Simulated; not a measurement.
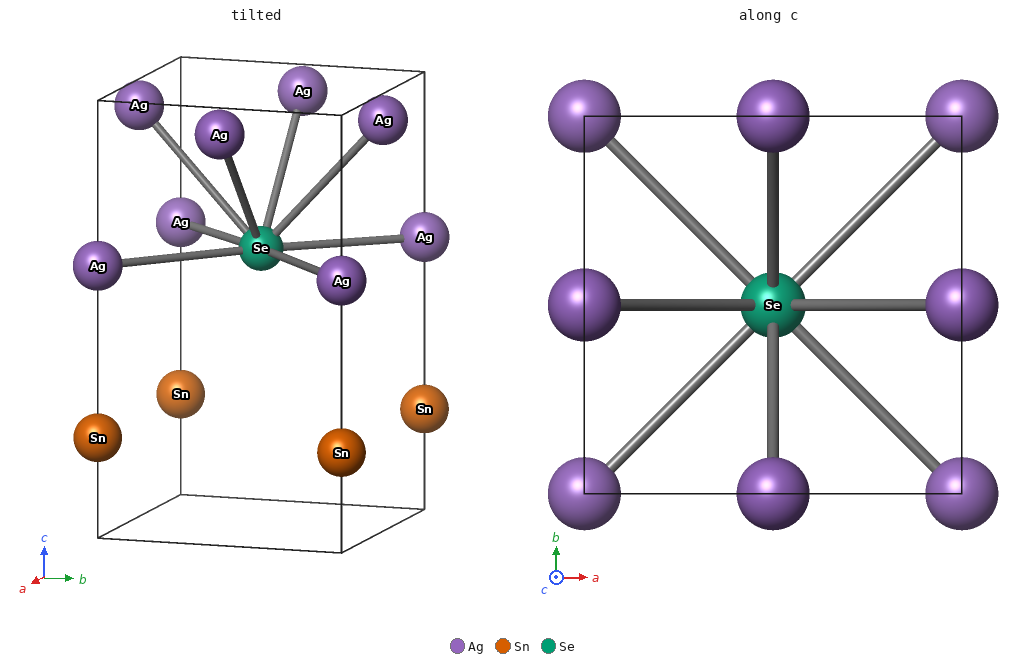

The image is a ball-and-stick drawing of a crystal, viewed slightly off an axis and along the c axis. The lines enclose the conventional unit cell; boundary atoms appear with their images. Cell: a = 4.05 Å, b = 4.05 Å, c = 7.00 Å, α = 90.00°, β = 90.00°, γ = 90.00°.

The structure was taken from a structure type filled with these elements by a generator (whether the compound takes this form wasn't checked). Earlier steps of the study, as a rule a relaxation of our own, may have changed the cell and positions, so they can lie some per cent off the listed ones. It went into a calculation with the program.

**State composition, symmetry and coordination.**

Formula: Ag3SnSe. Space group P4mm (No. 99), lattice primitive tetragonal. Counting shared atoms by their share gives 3 Ag, 1 Sn, 1 Se, or 5 atoms. Each Se has eight Ag at about 2.9 to 3.0 Å. Not all metal-metal contacts are counted. The bonds build Ag3Se layers parallel to (001); Sn atoms get no bond from the drawing's distance rule.

All computed values are from DFT PBE, scalar-relativistic, plane waves, PAW. Settings: plane waves up to 420 eV, a 10×10×6 sampling of the Brillouin zone, Gaussian smearing of 0.1 eV, no spin polarisation.

**What does the calculation say: metal or gapped?**

A metal: bands cross the Fermi level.

**Predict the Bader charges.**

Ag -0.06 to +0.13 e; Sn +0.44 e; Se -0.45 e.

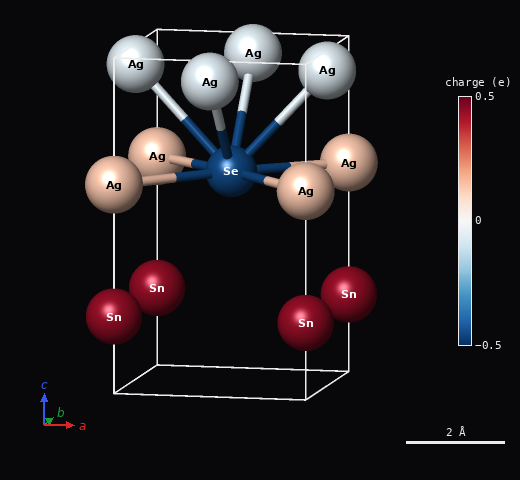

The atoms coloured by those charges. The run's cell of 5 atoms is drawn.

**Does this geometry sit at a stationary point of the energy?**

Yes. The largest force is 0.01 eV/Å. The pressure is 0.0 GPa, close to zero.

The PBE single point behind this (5 atoms in its input) needed 84 s of wall time on one thread of Intel Xeon 6975P-C (Granite Rapids), with a peak memory of 0.94 GiB. Command: `dft run input.yaml --threads 1 --pin off --max-ram 2560MiB --backend cpu --events-out ev --progress --plain --runs-dir out`. The host was shared, and the program was a development build.
